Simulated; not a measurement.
# TaSeS: further runs on the relaxed cell, part 3 of 4

This session takes TaSeS and sets out to see whether it has a gap, which orbitals make up the states near it and how charge is shared and measure the bulk modulus from energies at several volumes.

DFT r2SCAN, scalar-relativistic, plane waves, PAW. The steps go on from the part before.

## Step 8: Volume × 1.03

Contents of input.yaml:

```yaml
crystal:
  lattice:
    - [3.4784855255, 0.0, 0.0]
    - [-1.7392427628, 3.0124568318, 0.0]
    - [0.0, 0.0, 6.4366087522]
  atoms:
    - { symbol: Ta, position: [0.0, 0.0, 0.0102489065] }
    - { symbol: Se, position: [0.6666666667, 0.3333333333, 0.7486716992] }
    - { symbol: S, position: [0.3333333333, 0.6666666667, 0.2410793943] }
basis:
  ecutwfc: 500
kpoints:
  mp_grid: { grid: [12, 12, 8] }
hamiltonian:
  xc: r2scan
scf:
  occupations: { method: gaussian, width: 0.1 }
output:
  forces: true
  stress: true
  eigenvalues: true
relax:
  adjacent_minimum: "off"
  f_tol: 0.01
  max_steps: 30
  cell: { stress_tol: 0.1, fix: [volume] }
```

Started as:

```
> dft run input.yaml --threads 1 --pin off --max-ram 2560MiB --backend cpu --events-out ev --progress --plain --runs-dir out
```

The program printed:

```text
Warning: RAYON_NUM_THREADS=1 ignored (pool sized by the plan → 1); use --threads N
Engine: dft, aarch64-unknown-linux-gnu
Pseudopotentials: kind: paw
Pseudopotential: Ta, paw, valence charge 13, recommended cutoff 500 eV (meta_gga), Ta.paw
Pseudopotential: Se, paw, valence charge 16, recommended cutoff 500 eV (meta_gga), Se.paw
Pseudopotential: S, paw, valence charge 6, recommended cutoff 500 eV (meta_gga), S.paw
Functional definition: r2SCAN
  parameter k0 = 0.174
  parameter k1 = 0.065
  parameter a1 = 4.9479
  exchange = r2scan_x(k0 = k0, k1 = k1, a1 = a1)
  correlation = r2scan_c
Crystal: 3 atoms, lattice volume = 67.448 Å³
Basis set: ecut = 500 eV, 1727 PW (Γ), exchange–correlation on 108×108×192 points (64 copies of the dense FFT grid, shifted against one another)
Bands: 22, of which v1, the nominal top of the filled ones, is band 18 counted from 1 (17 counted from 0)
Symmetry: 6 space group operations
Space group: P3m1 (ITA 156), of the structure as read, at distance tolerance 4.1e-5 Å
k-points: 131 of 1152 (time reversal used)
Non-local potential: Ta, projectors of the file, l = 0: 3, l = 1: 2, l = 2: 2, l = 3: 1
Non-local potential: Se, projectors of the file, l = 0: 2, l = 1: 2, l = 2: 3, l = 3: 1
Non-local potential: S, projectors of the file, l = 0: 2, l = 1: 2, l = 2: 2
PAW form: soft (Blöchl's): semilocal exchange-correlation on the pseudo side does not see the compensation charge
PAW frozen core: Ta, regenerated for the run's functional (the file was generated under x = pbe(κ = 0.804, μ = 0.2195149727645171), c = pbe(β = 0.06672455060314922))
PAW frozen core: Se, regenerated for the run's functional (the file was generated under x = pbe(κ = 0.804, μ = 0.2195149727645171), c = pbe(β = 0.06672455060314922))
PAW frozen core: S, regenerated for the run's functional (the file was generated under x = pbe(κ = 0.804, μ = 0.2195149727645171), c = pbe(β = 0.06672455060314922))
PAW one-centre angular grid: Ta, 590 points (default); XC on 160 Gauss nodes
PAW one-centre angular grid: Se, 590 points (default); XC on 160 Gauss nodes
PAW one-centre angular grid: S, 302 points (default); XC on 160 Gauss nodes
Initial density: superposition of atomic densities (neutral atoms: chi_scale 0, normalization atom), corrected by the library's trained network
Initial wavefunctions: pseudopotential atomic-orbital guess
Functional: x = r2scan, c = r2scan; τ floored in thin density (d = 2e-4 eV/Å³)
SCF iter   1: F=—  HF=-16331.335098 eV  |F-HF|=—  |Δ(HF+E_count)|=         —  Δρ=5.60e-3  dr2=4.53e-2  dr2_τ=2.81e-2  ethr=1.77e-3  ⟨swp⟩=5.6  Hψ=13589  notcnv=0
preconditioner: auto → LDOS  [metal: Δε(μ)=0.038 eV  Ē_g=8.819 eV  σ=0.100 eV  W_gap=0.21  n_scr=22 (ndim 8)  ℏωp=18.6 eV  f_vac=0.063  D(μ)=1.60/eV (n_scr^D=4)  β→1.0]
SCF iter   2: F=—  HF=-16331.363379 eV  |F-HF|=—  |Δ(HF+E_count)|=   2.83e-2  Δρ=2.62e-3  dr2=7.70e-3  dr2_τ=1.01e-3  ethr=1.29e-4  ⟨swp⟩=2.0  Hψ=6663  notcnv=0  defer=18
SCF iter   3: F=—  HF=-16331.362200 eV  |F-HF|=—  |Δ(HF+E_count)|=   1.18e-3  Δρ=1.06e-3  dr2=2.07e-3  dr2_τ=3.16e-5  ethr=2.20e-5  ⟨swp⟩=2.0  Hψ=5243  notcnv=0  defer=18
SCF iter   4: F=—  HF=-16331.361963 eV  |F-HF|=—  |Δ(HF+E_count)|=   2.38e-4  Δρ=2.82e-4  dr2=9.58e-5  dr2_τ=5.47e-6  ethr=5.92e-6  ⟨swp⟩=2.9  Hψ=4869  notcnv=0  defer=18
SCF iter   5: F=—  HF=-16331.361965 eV  |F-HF|=—  |Δ(HF+E_count)|=   2.09e-6  Δρ=5.66e-5  dr2=2.25e-6  dr2_τ=1.37e-7  ethr=2.74e-7  ⟨swp⟩=2.0  Hψ=3720  notcnv=0  defer=18
SCF iter   6: F=—  HF=-16331.361965 eV  |F-HF|=—  |Δ(HF+E_count)|=   7.32e-7  Δρ=1.91e-5  dr2=2.63e-7  dr2_τ=1.67e-8  ethr=6.42e-9  ⟨swp⟩=2.0  Hψ=5051  notcnv=0  defer=18
SCF iter   7: F=-16331.361966 eV  HF=-16331.361966 eV  |F-HF|=1.95e-8  |Δ(HF+E_count)|=   1.31e-7  Δρ=5.82e-6  dr2=1.63e-8  dr2_τ=7.18e-10  ethr=2.86e-10  ⟨swp⟩=6.5  Hψ=12124  notcnv=0
SCF 1 converged in 7 iterations: F = -16331.361966 eV  dr2 = 1.63e-8
relax step   1: F+E_penalty+E_count = -16331.36196557 eV  Δ(F+E_penalty+E_count) = +0.000e0 eV  max|allowed force component| = 4.334e-1 eV/Å  Δτ_max = 0.0000 Å  P = -3.257 GPa  Ω = 67.448 Å³  fix = [volume]  reactions: volume -3.257 GPa  (7 SCF iters, dr2 threshold 1.00e-7 eV, accepted)
Basis set: ecut = 500 eV, 1715 PW (Γ), exchange–correlation on 108×108×192 points (64 copies of the dense FFT grid, shifted against one another)
Initial density: handed on by an earlier stage of this run
Initial wavefunctions: those handed on with the density
iter 1 solved again at ethr=6.58e-5 eV; its pass at ethr=3.10e-3 eV (dr2=2.30e-2 eV) is discarded
SCF iter   1: F=—  HF=-16331.286909 eV  |F-HF|=—  |Δ(HF+E_count)|=         —  Δρ=6.65e-3  dr2=2.48e-2  dr2_τ=5.59e-2  ethr=6.58e-5  ⟨swp⟩=1.7  Hψ=14725  notcnv=0
preconditioner: auto → LDOS  [metal: Δε(μ)=0.051 eV  Ē_g=8.990 eV  σ=0.100 eV  W_gap=0.28  n_scr=22 (ndim 8)  ℏωp=18.6 eV  f_vac=0.115  D(μ)=1.63/eV (n_scr^D=4)  β→1.0]
SCF iter   2: F=—  HF=-16331.349757 eV  |F-HF|=—  |Δ(HF+E_count)|=   6.28e-2  Δρ=3.15e-3  dr2=7.36e-3  dr2_τ=5.04e-4  ethr=6.58e-5  ⟨swp⟩=2.0  Hψ=5633  notcnv=0
SCF iter   3: F=—  HF=-16331.347832 eV  |F-HF|=—  |Δ(HF+E_count)|=   1.93e-3  Δρ=5.73e-4  dr2=3.38e-4  dr2_τ=1.37e-5  ethr=2.10e-5  ⟨swp⟩=2.0  Hψ=4971  notcnv=0
SCF iter   4: F=—  HF=-16331.347910 eV  |F-HF|=—  |Δ(HF+E_count)|=   7.76e-5  Δρ=2.30e-4  dr2=4.86e-5  dr2_τ=1.93e-6  ethr=9.67e-7  ⟨swp⟩=2.8  Hψ=5030  notcnv=0
SCF iter   5: F=—  HF=-16331.347932 eV  |F-HF|=—  |Δ(HF+E_count)|=   2.26e-5  Δρ=6.71e-5  dr2=2.94e-6  dr2_τ=1.89e-7  ethr=1.39e-7  ⟨swp⟩=2.0  Hψ=3747  notcnv=0
SCF iter   6: F=—  HF=-16331.347934 eV  |F-HF|=—  |Δ(HF+E_count)|=   2.11e-6  Δρ=1.83e-5  dr2=3.15e-7  dr2_τ=7.31e-9  ethr=8.39e-9  ⟨swp⟩=2.0  Hψ=4364  notcnv=0
SCF iter   7: F=-16331.347934 eV  HF=-16331.347934 eV  |F-HF|=1.55e-8  |Δ(HF+E_count)|=   8.63e-8  Δρ=4.82e-6  dr2=2.56e-8  dr2_τ=8.86e-10  ethr=8.57e-10  ⟨swp⟩=5.9  Hψ=11668  notcnv=0
SCF 2 converged in 7 iterations: F = -16331.347934 eV  dr2 = 2.56e-8
relax step   2: F+E_penalty+E_count = -16331.34793439 eV  Δ(F+E_penalty+E_count) = +1.403e-2 eV  max|allowed force component| = 8.856e-1 eV/Å  Δτ_max = 0.0880 Å  P = +2.645 GPa  Ω = 67.448 Å³  fix = [volume]  (7 SCF iters, dr2 threshold 3.00e-7 eV, rejected (line search))
iter 1 solved again at ethr=2.27e-5 eV; its pass at ethr=3.10e-3 eV (dr2=7.93e-3 eV) is discarded
SCF iter   1: F=—  HF=-16331.377886 eV  |F-HF|=—  |Δ(HF+E_count)|=         —  Δρ=3.83e-3  dr2=7.92e-3  dr2_τ=2.32e-2  ethr=2.27e-5  ⟨swp⟩=1.9  Hψ=14289  notcnv=0
preconditioner: auto → LDOS  [metal: Δε(μ)=0.030 eV  Ē_g=8.896 eV  σ=0.100 eV  W_gap=0.17  n_scr=22 (ndim 8)  ℏωp=18.6 eV  f_vac=0.084  D(μ)=1.69/eV (n_scr^D=10)  β→1.0]
SCF iter   2: F=—  HF=-16331.379875 eV  |F-HF|=—  |Δ(HF+E_count)|=   1.99e-3  Δρ=1.98e-3  dr2=4.16e-3  dr2_τ=1.08e-4  ethr=2.26e-5  ⟨swp⟩=2.0  Hψ=5633  notcnv=0
SCF iter   3: F=—  HF=-16331.378719 eV  |F-HF|=—  |Δ(HF+E_count)|=   1.16e-3  Δρ=3.56e-4  dr2=8.81e-5  dr2_τ=6.54e-6  ethr=1.19e-5  ⟨swp⟩=2.1  Hψ=4084  notcnv=0
SCF iter   4: F=—  HF=-16331.378772 eV  |F-HF|=—  |Δ(HF+E_count)|=   5.31e-5  Δρ=1.23e-4  dr2=1.40e-5  dr2_τ=8.77e-7  ethr=2.52e-7  ⟨swp⟩=2.0  Hψ=4146  notcnv=0
SCF iter   5: F=—  HF=-16331.378778 eV  |F-HF|=—  |Δ(HF+E_count)|=   5.73e-6  Δρ=3.52e-5  dr2=6.20e-7  dr2_τ=7.66e-8  ethr=4.01e-8  ⟨swp⟩=2.0  Hψ=3762  notcnv=0
SCF iter   6: F=—  HF=-16331.378780 eV  |F-HF|=—  |Δ(HF+E_count)|=   1.87e-6  Δρ=9.20e-6  dr2=6.56e-8  dr2_τ=3.85e-9  ethr=1.77e-9  ⟨swp⟩=2.0  Hψ=4428  notcnv=0
SCF iter   7: F=—  HF=-16331.378780 eV  |F-HF|=—  |Δ(HF+E_count)|=   1.83e-8  Δρ=2.47e-6  dr2=4.43e-9  dr2_τ=3.42e-10  ethr=1.87e-10  ⟨swp⟩=2.0  Hψ=5062  notcnv=0
SCF iter   8: F=—  HF=-16331.378780 eV  |F-HF|=—  |Δ(HF+E_count)|=  8.19e-10  Δρ=7.87e-7  dr2=4.40e-10  dr2_τ=3.23e-11  ethr=1.27e-11  ⟨swp⟩=2.0  Hψ=5057  notcnv=0
SCF iter   9: F=-16331.378780 eV  HF=-16331.378780 eV  |F-HF|=1.46e-11  |Δ(HF+E_count)|=  3.62e-10  Δρ=2.43e-7  dr2=3.99e-11  dr2_τ=6.57e-12  ethr=1.00e-12  ⟨swp⟩=5.0  Hψ=11178  notcnv=0
SCF 3 converged in 9 iterations: F = -16331.378780 eV  dr2 = 3.99e-11
relax step   3: F+E_penalty+E_count = -16331.37877964 eV  Δ(F+E_penalty+E_count) = -1.681e-2 eV  max|allowed force component| = 6.350e-2 eV/Å  Δτ_max = 0.0353 Å  P = -0.923 GPa  Ω = 67.448 Å³  fix = [volume]  reactions: volume -0.923 GPa  (9 SCF iters, accepted)
iter 1 solved again at ethr=2.02e-6 eV; its pass at ethr=3.10e-3 eV (dr2=7.06e-4 eV) is discarded
SCF iter   1: F=—  HF=-16331.378604 eV  |F-HF|=—  |Δ(HF+E_count)|=         —  Δρ=8.42e-4  dr2=7.52e-4  dr2_τ=8.68e-4  ethr=2.02e-6  ⟨swp⟩=3.8  Hψ=16529  notcnv=0
preconditioner: auto → LDOS  [metal: Δε(μ)=0.033 eV  Ē_g=8.901 eV  σ=0.100 eV  W_gap=0.18  n_scr=22 (ndim 8)  ℏωp=18.6 eV  f_vac=0.095  D(μ)=1.68/eV (n_scr^D=10)  β→1.0]
SCF iter   2: F=—  HF=-16331.379401 eV  |F-HF|=—  |Δ(HF+E_count)|=   7.97e-4  Δρ=4.27e-4  dr2=1.31e-4  dr2_τ=2.09e-5  ethr=2.02e-6  ⟨swp⟩=2.1  Hψ=4308  notcnv=0
SCF iter   3: F=—  HF=-16331.379382 eV  |F-HF|=—  |Δ(HF+E_count)|=   1.89e-5  Δρ=9.83e-5  dr2=7.04e-6  dr2_τ=1.72e-7  ethr=3.73e-7  ⟨swp⟩=2.0  Hψ=3987  notcnv=0
SCF iter   4: F=—  HF=-16331.379384 eV  |F-HF|=—  |Δ(HF+E_count)|=   2.05e-6  Δρ=3.77e-5  dr2=1.28e-6  dr2_τ=1.11e-7  ethr=2.01e-8  ⟨swp⟩=2.0  Hψ=5120  notcnv=0
SCF iter   5: F=-16331.379384 eV  HF=-16331.379384 eV  |F-HF|=2.44e-8  |Δ(HF+E_count)|=   3.37e-7  Δρ=1.26e-5  dr2=7.67e-8  dr2_τ=4.47e-9  ethr=7.20e-10  ⟨swp⟩=6.4  Hψ=13545  notcnv=0
SCF 4 converged in 5 iterations: F = -16331.379384 eV  dr2 = 7.67e-8
relax step   4: F+E_penalty+E_count = -16331.37938362 eV  Δ(F+E_penalty+E_count) = -6.040e-4 eV  max|allowed force component| = 5.991e-3 eV/Å  Δτ_max = 0.0075 Å  P = -0.412 GPa  Ω = 67.448 Å³  fix = [volume]  reactions: volume -0.412 GPa  (5 SCF iters, dr2 threshold 2.52e-7 eV, accepted)
Initial wavefunctions: pseudopotential atomic-orbital guess (no wavefunctions were taken with the density)
iter 1 solved again at ethr=1.51e-7 eV; its pass at ethr=3.10e-3 eV (dr2=5.28e-5 eV) is discarded
SCF iter   1: F=—  HF=-16331.379358 eV  |F-HF|=—  |Δ(HF+E_count)|=         —  Δρ=4.85e-5  dr2=1.29e-7  dr2_τ=3.34e-7  ethr=1.51e-7  ⟨swp⟩=3.3  Hψ=21106  notcnv=0
preconditioner: auto → LDOS  [metal: Δε(μ)=0.033 eV  Ē_g=8.910 eV  σ=0.100 eV  W_gap=0.18  n_scr=22 (ndim 8)  ℏωp=18.6 eV  f_vac=0.094  D(μ)=1.67/eV (n_scr^D=10)  β→1.0]
SCF iter   2: F=—  HF=-16331.379380 eV  |F-HF|=—  |Δ(HF+E_count)|=   2.17e-5  Δρ=3.93e-6  dr2=1.14e-8  dr2_τ=1.34e-9  ethr=3.69e-10  ⟨swp⟩=2.7  Hψ=5365  notcnv=0
SCF iter   3: F=—  HF=-16331.379380 eV  |F-HF|=—  |Δ(HF+E_count)|=  7.49e-10  Δρ=1.98e-6  dr2=3.59e-9  dr2_τ=2.03e-10  ethr=3.25e-11  ⟨swp⟩=2.0  Hψ=5066  notcnv=0
SCF iter   4: F=—  HF=-16331.379380 eV  |F-HF|=—  |Δ(HF+E_count)|=   1.38e-9  Δρ=9.67e-7  dr2=5.34e-10  dr2_τ=6.24e-11  ethr=1.02e-11  ⟨swp⟩=2.0  Hψ=5042  notcnv=0
SCF iter   5: F=-16331.379380 eV  HF=-16331.379380 eV  |F-HF|=2.80e-10  |Δ(HF+E_count)|=   1.04e-9  Δρ=3.47e-7  dr2=5.36e-11  dr2_τ=1.47e-11  ethr=1.00e-12  ⟨swp⟩=5.7  Hψ=12395  notcnv=0
SCF 5 converged in 5 iterations: F = -16331.379380 eV  dr2 = 5.36e-11
relax step   5: F+E_penalty+E_count = -16331.37937970 eV  Δ(F+E_penalty+E_count) = +3.920e-6 eV  max|allowed force component| = 5.983e-3 eV/Å  Δτ_max = 0.0000 Å  P = -0.412 GPa  Ω = 67.448 Å³  fix = [volume]  reactions: volume -0.412 GPa  stress off target by 3.28e-2 GPa on what of the cell is left free  SCF on the basis re-selected at this cell (its energy is not comparable with the rows above)  (5 SCF iters)
basis re-selected at this cell: Δ(F+E_penalty+E_count) = +3.920e-6 eV, ΔP = +0.000 GPa vs the last step (what re-selecting the basis moved, of the pressure what is left beyond the Pulay correction that the steps carried, after the strain that the cell walked since its last selection, with what the two solves' SCF thresholds leave and, on support functions, any second-order correction that the steps lacked; it is no measure of the basis error at this ecutwfc). This SCF's stress stands 3.28e-2 GPa from its target on what of the cell is left free (relax.cell.stress_tol is 1.00e-1 GPa) and its largest allowed force component is 5.98e-3 eV/Å (relax.f_tol is 1.00e-2 eV/Å): within both
SCF converged after 5 iterations
Free energy (F): -16331.379380 eV
Harris-Foulkes:  -16331.379380 eV  (|F-HF|=2.80e-10)
Internal energy: -16331.371013 eV  (E = F + TS)
E sigma→0 (E₀):  -16331.375197 eV
Entropy (-TS):   -0.008366 eV (-2.789 meV/atom)
Fermi energy:    9.861936 eV
--- Per-component energies (eV) ---
  E_band       = -611.650284
  E_kinetic    = 592.014667
  E_local      = -4238.382775  (includes V_loc(G=0)·N_el)
  E_nonlocal   = -553.004474
  E_hartree    = 1953.865713
  E_xc         = -394.762544
  E_vxc        = -422.425792  (∫ρ·V_xc dr)
  E_paw        = -10957.163197  (= ΣΔE_a)
  E_vpaw       = 81.719937  (= ΣTr[D̂ρ^β])
  E_aug_tail   = -0.000121  (compensation charges beyond the density's cutoff)
  E_vtau       = 20.696794  (kinetic-family band-sum trace: ∫τ·v_τ [+ j·A + Jᵃ·Aᵃ] dr)
  E_ewald      = -2731.307464
  E_core_change = -2.630817  (= ΣΔE_core)
  E_smearing   = -0.008366  (= −TS)
  E_closure    = 0.000000  (closes the sum)
  Σ components = -16331.379380   (vs F -16331.379380, Δ=0.00e0)
--- Forces (eV/Å), atoms counted from 1 ---
  atom   1  Ta     0.00000000     0.00000000     0.00598398
  atom   2  Se     0.00000000     0.00000000    -0.00317645
  atom   3  S     -0.00000000     0.00000000    -0.00280377
  max |Σ_I F_I| component: 3.76e-6 eV/Å
--- Stress (GPa, compression-positive) ---
       -0.395535      -0.000000      -0.000000
       -0.000000      -0.395535       0.000000
       -0.000000       0.000000      -0.444773
  P = ⅓ Tr σ = -0.4119 GPa (-4.119 kbar)
--- Band table (eV; the first three rows and the last of 131) ---
  k-point 0: bands = ["-61.0913", "-38.9195", "-38.9195", "-38.9069", "-38.9069", "-38.8990", "-26.8817", "-26.8817", "-26.8676", "-5.6733", "-4.1334", "3.0823", "5.7835", "5.7835", "7.8845", "9.2356", "9.2356", "9.9032", "9.9032", "10.0027", "13.8194", "13.8194"]
  k-point 1: bands = ["-61.0913", "-38.9195", "-38.9195", "-38.9069", "-38.9069", "-38.8990", "-26.8817", "-26.8817", "-26.8676", "-5.6569", "-4.1635", "3.1705", "5.7853", "5.7853", "7.6312", "9.2262", "9.2262", "9.9018", "9.9018", "10.1584", "13.8453", "13.8453"]
  k-point 2: bands = ["-61.0913", "-38.9195", "-38.9195", "-38.9069", "-38.9069", "-38.8990", "-26.8817", "-26.8817", "-26.8676", "-5.6146", "-4.2382", "3.4061", "5.7895", "5.7895", "7.0924", "9.2037", "9.2037", "9.8986", "9.8986", "10.4340", "13.9086", "13.9086"]
  k-point 130: bands = ["-61.0812", "-38.9184", "-38.9180", "-38.9075", "-38.9071", "-38.8976", "-27.0353", "-27.0319", "-26.8158", "-3.8193", "-3.6469", "4.2572", "4.2899", "4.4891", "5.9948", "6.0861", "6.1549", "11.1593", "11.2048", "11.2437", "14.3191", "14.6041"]
--- Relaxed structure (4 steps of the walk, 3 accepted, 1 SCFs on fresh bases) ---
  F+E_penalty+E_count = -16331.37937970 eV   max|allowed force component| = 5.983e-3 eV/Å   (the final SCF, on the basis selected at the relaxed cell)
  cell:  # Å, volume = 67.4479 Å³
    - [3.451146820328682, 2.864058453013836e-11, 5.098855434322101e-19]
    - [-1.7255734101891447, 2.9887808185802083, -1.0197710868790673e-18]
    - [9.434950145552947e-19, -1.6341813018976835e-18, 6.538989518388951]
  atoms:
    - { symbol: Ta, position: [1.5305736880571503e-31, 1.6056362097058092e-20, 0.010014434348969618] }
    - { symbol: Se, position: [0.6666666666666667, 0.3333333333333333, 0.7552820125349174] }
    - { symbol: S, position: [0.33333333333333337, 0.6666666666666665, 0.23470355311611268] }
```

Wall time 4 min (1 thread of Arm Neoverse V2, shared host); peak memory 0.67 GiB.

The steps of the relaxation:

| step | E - E(step 1) (eV/cell) | largest force component (eV/Å) | pressure (GPa) | volume (Å³) |
| --- | --- | --- | --- | --- |
| 1 | 0.0000 | 0.4334 | -3.26 | 67.45 |
| 2 | 0.0140 | 0.8856 | 2.65 | 67.45 |
| 3 | -0.0168 | 0.0635 | -0.92 | 67.45 |
| 4 | -0.0174 | 0.0060 | -0.41 | 67.45 |
| 5 | -0.0174 | 0.0060 | -0.41 | 67.45 |

Step 1 is the start. Step 5 repeats the geometry before it on a plane-wave basis chosen anew for that cell, so its energy need not be comparable with the rows above. Step 2 was tried and not accepted.

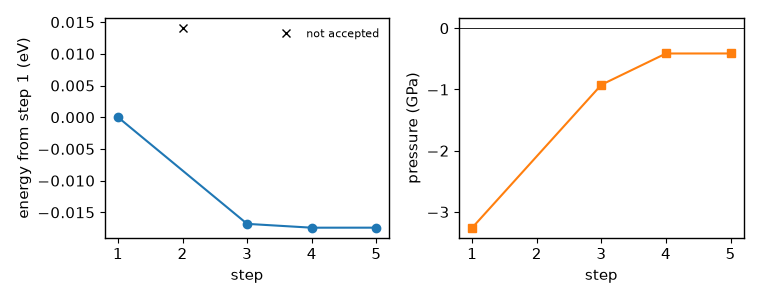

Energy and pressure along the relaxation.

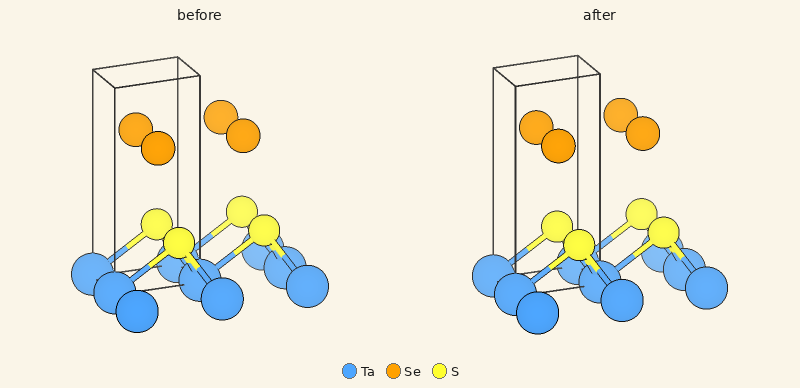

The structure before (left) and after (right) the relaxation, drawn at the same scale.

|  | before | after | change |
| --- | --- | --- | --- |
| a (Å) | 3.478 | 3.451 | -0.8 % |
| b (Å) | 3.478 | 3.451 | -0.8 % |
| c (Å) | 6.437 | 6.539 | +1.6 % |
| volume (Å³/atom) | 22.48 | 22.48 | 0.0 % |
| shortest distance (Å) | 2.498 | 2.476 | -0.9 % |
| space group (0.01 Å) | P3m1 | P3m1 | same |

Forces and stress were held to the start's 6 operations: a distortion of lower symmetry was not tested.

[end of part 3 of 4]
